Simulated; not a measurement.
# The crystal structure of SnP₃

SnP₃ in the trigonal space group R3̄m; a = 7.390 Å and c = 10.238 Å. Cell and atoms were relaxed with PBEsol.

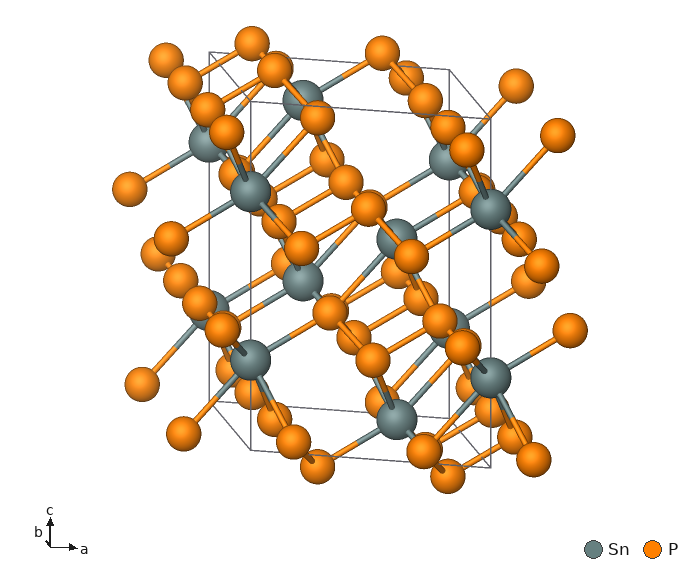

The frame is the conventional cell. Atoms beyond the cell are drawn where they complete the neighbours of those inside.

Around each Sn lie six P, three at 2.66 Å and three at 2.87 Å. Each P is bound to two P and two Sn. The bonds link all atoms into one three-dimensional net.

The conventional cell holds 6 formula units in 484.1 Å³, which makes a density of 4.36 g/cm³. The structure is taken as given: this run doesn't tell whether it is the form that the compound takes at room conditions.

The run (cell relaxation, PBEsol, SnP3, 8 atoms, k-mesh 7×7×7, cutoff 420 eV) took 1.9 min on 1 thread of Arm Neoverse V2, shared host.
